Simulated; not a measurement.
# Charge states of O_i in Ga₂O₃

An O interstitial, placed in a void with 6 neighbours (O_i) in Ga₂O₃ (C2/m), in a supercell of 120 atoms, by r²SCAN. Formation energies are given under O-rich conditions. The solid line is the lowest formation energy, dotted lines continue each charge state, and the slope is the charge.

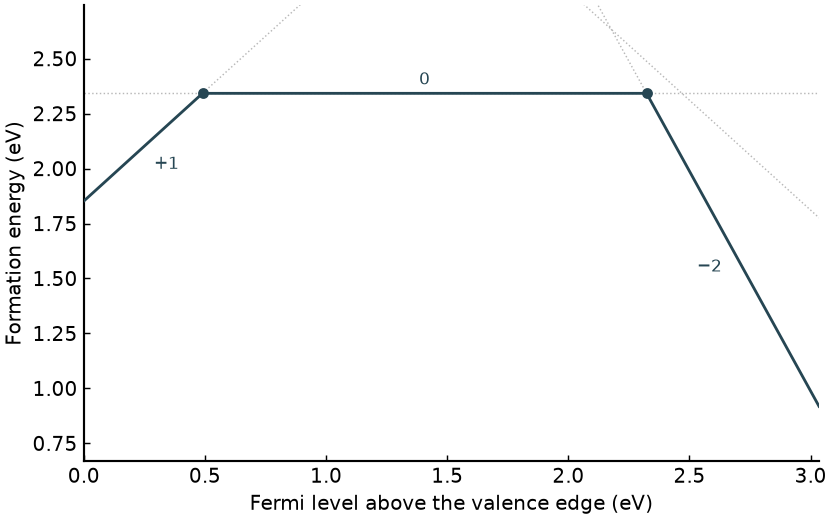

From the valence edge to the conduction edge the lowest charge state goes +1 → 0 → −2. The transition levels are ε(+1/0) = 0.49 eV and ε(0/−2) = 2.32 eV above the valence edge. −1 is never the lowest state: the defect goes from 0 straight to −2, which is called negative-U behaviour.

Charge states from +1 to −2 were run. Only this site was run; in some charge states another one may be lower. The corrections for finite cell size reach 0.37 eV. The gap is 3.04 eV in r²SCAN, as a rule still less than the measured one. Each limit is set by that element alone; where another compound of these elements is stable, the true range is narrower.

Values given without a source come from calculations.

Measured cost of this study's runs, whether or not they are used above, on shared hosts:

| run | level | formula | atoms | charge | k-mesh | cutoff | hardware | runs | wall time |
| --- | --- | --- | --- | --- | --- | --- | --- | --- | --- |
| cell relaxation | r2SCAN | Ga2O3 | 10 | 0 | 9×9×5 | 500 eV | 1 × NVIDIA GB200 (shared by up to 2 runs) with 32 threads of Arm Neoverse V2 | 1 | 5.3 s |
| SCF | r2SCAN | Ga2O3 | 10 | 0 | 9×9×5 | 500 eV | 1 × NVIDIA GB200 (shared by up to 2 runs) with 32 threads of Arm Neoverse V2 | 1 | 1.5 s |
| SCF | r2SCAN | Ga2O3 | 120 | 0 | 1×1×1 | 500 eV | 1 × NVIDIA GB200 (shared by up to 2 runs) with 32 threads of Arm Neoverse V2 | 1 | 1.6 s |
| relaxation of atoms | r2SCAN | Ga2O3 | 120 | 0 | 1×1×1 | 500 eV | 1 × NVIDIA GB200 (shared by up to 2 runs) with 32 threads of Arm Neoverse V2 | 2 | 2.5 to 6 s each |
| relaxation of atoms | r2SCAN | Ga48O73 | 121 | -2 to 0 | 1×1×1 | 500 eV | 1 × NVIDIA GB200 (shared by up to 2 runs) with 32 threads of Arm Neoverse V2 | 2 | 15 to 20 s each |
| relaxation of atoms | r2SCAN, spin-polarised | Ga48O73 | 121 | -2 to +1 | 1×1×1 | 500 eV | 1 × NVIDIA GB200 (shared by up to 2 runs) with 32 threads of Arm Neoverse V2 | 4 | 25 to 37 s each |
| relaxation of atoms | r2SCAN | Ga2O3 | 20 | 0 | 1×3×2 | 500 eV | 1 × NVIDIA GB200 (shared by up to 2 runs) with 32 threads of Arm Neoverse V2 | 1 | 2.1 s |
| SCF and bands | r2SCAN | Ga2O3 | 10 | 0 | 9×9×5 | 500 eV | 1 × NVIDIA GB200 (shared by up to 2 runs) with 32 threads of Arm Neoverse V2 | 2 | 4.2 to 6.3 s each |
| SCF, from a saved state | r2SCAN | Ga48O73 | 121 | -2 to 0 | 2×2×2 | 500 eV | 1 × NVIDIA GB200 (shared by up to 2 runs) with 32 threads of Arm Neoverse V2 | 6 | 4.6 to 8 s each |
| SCF and fields at the nuclei, from a saved state | r2SCAN, spin-polarised | Ga48O73 | 121 | -2 to +1 | 2×2×2 | 500 eV | 1 × NVIDIA GB200 (shared by up to 2 runs) with 32 threads of Arm Neoverse V2 | 4 | 15 to 18 s each |
| SCF | r2SCAN | Ga2O3 | 20 | 0 | 2×6×4 | 500 eV | 1 × NVIDIA GB200 (shared by up to 2 runs) with 32 threads of Arm Neoverse V2 | 1 | 1.8 s |
| place-levels (post-processing) | r2SCAN | Ga48O73 | 121 | 0 | – | – | 32 threads of Arm Neoverse V2 | 1 | 0.72 s |

Each time is that of one step. Some steps read the files of earlier runs, which need not all be listed here.
